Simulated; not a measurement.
# Which axis? Three views of Ti

Titanium (Ti) (space group P6₃/mmc, No. 194); a = 2.967 Å and c = 4.696 Å. This is the relaxed structure, by RPBE.

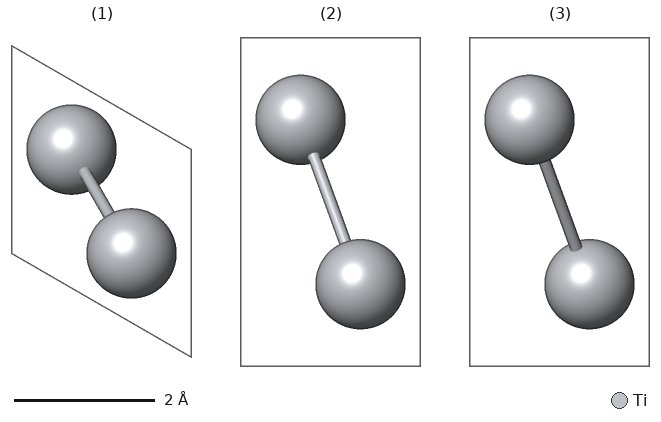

**Which panel looks down c?** Panel (1). Down c the outline of a hexagonal cell is a rhombus with angles of 60° and 120°, 2.97 Å on a side. The other two show rectangles of 2.57 by 4.70 Å, since a and b make an angle of 120° and so one of them is seen foreshortened.

Run time: 4.8 s on 4 threads of Arm Neoverse V1, shared host (cell relaxation, RPBE, Ti, 2 atoms, k-mesh 13×13×7, cutoff 420 eV).
